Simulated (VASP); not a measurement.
The system is VSe2.

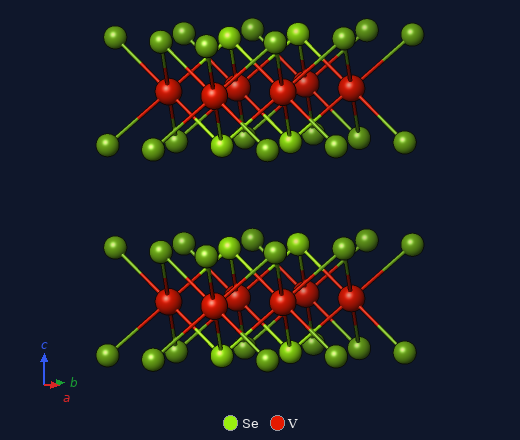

The structure (selenium green, vanadium red). 1×2×1 cells are drawn. Some periodic images of atoms are drawn too.

The cell holds 6 atoms: 4 Se and 2 V. Cell: a = 3.355 Å, b = 3.355 Å, c = 24.201 Å, α = 90.0°, β = 90.0°, γ = 120.0°. It derives from VSe2. the (0 0 1) slab of VSe2, cut from the database cell. Vacuum lies along c.

```xyz
6
Lattice="3.3550 0.0000 0.0000 -1.6775 2.9055 0.0000 0.0000 0.0000 24.2010" Properties=species:S:1:pos:R:3
Se    1.6775    0.9685    7.5000
Se    0.0000    1.9370   10.5670
Se    1.6775    0.9685   13.6340
Se    0.0000    1.9370   16.7010
V     0.0000    0.0000    9.0335
V     0.0000    0.0000   15.1675
```

Computed with VASP 6.6.1: optB88-vdW, spin-polarised from a ferromagnetic start; plane waves and PAW (Se, V). Run with PAW datasets (Se, V), PAW release PBE 64, 9×9×1 k-mesh, ENCUT 350 eV, ISMEAR 0, SIGMA 0.05 eV. The run is spin-polarised. The program warns that it found no field-free region at its default tolerance, also in runs whose level could not be checked against a flat part of the potential; that adds doubt to those levels. The thickness of the slab was not varied, and the small cell can't reconstruct. All runs hold the atoms as cut and share one family of PAW data sets, so relaxation and each functional's own lattice are left out.

The database entry behind the starting cell differs from later determinations by our own check (c about 0.5 % long), so it need not match the best structure at ambient conditions.

Question: Give the spin moment in the PAW sphere at this level of theory.

The site moments add up to 1.38 μB, near the cell's 1.43 μB; the rest lies between the atoms. Symmetry leaves 3 kinds of site among the 6 atoms, and equivalent atoms carry values of equal size. Of the spin moment in the PAW sphere by atom, the largest in size is 0.771 μB, on V5.

Spin moment in the PAW sphere by atom:

```csv
atom,spin moment in the PAW sphere (μB)
Se1,-0.042
Se2,-0.040
Se3,-0.040
Se4,-0.042
V5,0.771
V6,0.771
```

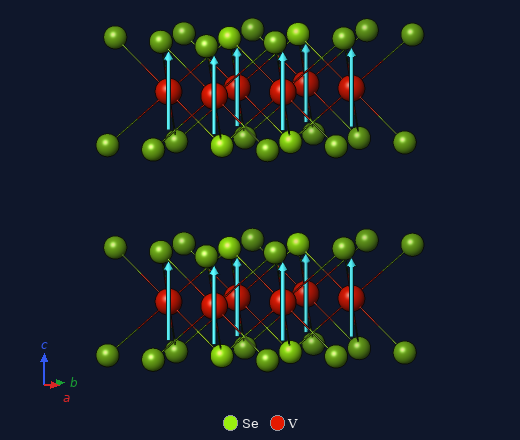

Spin moment in the PAW sphere as arrows, the longest 0.771 μB. Up and down stand for the sign. Arrows give size and sign along the axis of quantisation, drawn up and down the page. 1×2×1 cells are drawn.

Wall times in the study that this comes from, which may hold more runs than are used here (VASP, SCF, VSe2, 6 atoms), all on 4 MPI ranks of Intel Xeon Platinum 8488C (Sapphire Rapids), shared host:

| level | k-mesh | cutoff | runs | wall time |
| --- | --- | --- | --- | --- |
| PBEsol, spin-polarised | 9×9×1 | 350 eV | 6 | 13 to 45 s each |
| PBEsol, spin-polarised | 3×3×1 | 350 eV | 1 | 34 s |
| PBEsol, spin-polarised | 6×6×1 | 350 eV | 1 | 23 s |
| PBEsol, spin-polarised | 12×12×1 | 350 eV | 1 | 41 s |
| PBEsol, spin-polarised | 9×9×1 | 210 eV | 1 | 16 s |
| PBEsol, spin-polarised | 9×9×1 | 280 eV | 1 | 24 s |
| LDA, spin-polarised | 9×9×1 | 350 eV | 1 | 20 s |
| PBE, spin-polarised | 9×9×1 | 350 eV | 1 | 28 s |
| RPBE, spin-polarised | 9×9×1 | 350 eV | 1 | 26 s |
| optB88-vdW, spin-polarised | 9×9×1 | 350 eV | 1 | 73 s |
| r2SCAN, spin-polarised | 9×9×1 | 350 eV | 1 | 66 s |

[Lines on the potential files, build, host, timing and source positions are cut from VASP's logs without a mark.]

[Logs are printed without paths, hosts, clocks, repeated set-up lines and the standing remarks that a program may print on its own settings, such as how far it seeks lower states.]

[Hosts, paths, dates, database ids (printed as entryN), source tags and the programs' standing remarks are cut or masked in the printed files.]

[Runs that stopped without an error message from VASP are left out.]

[In band tables of VASP the shares of atoms and orbitals are scaled to a sum of 1 inside the atoms' spheres.]
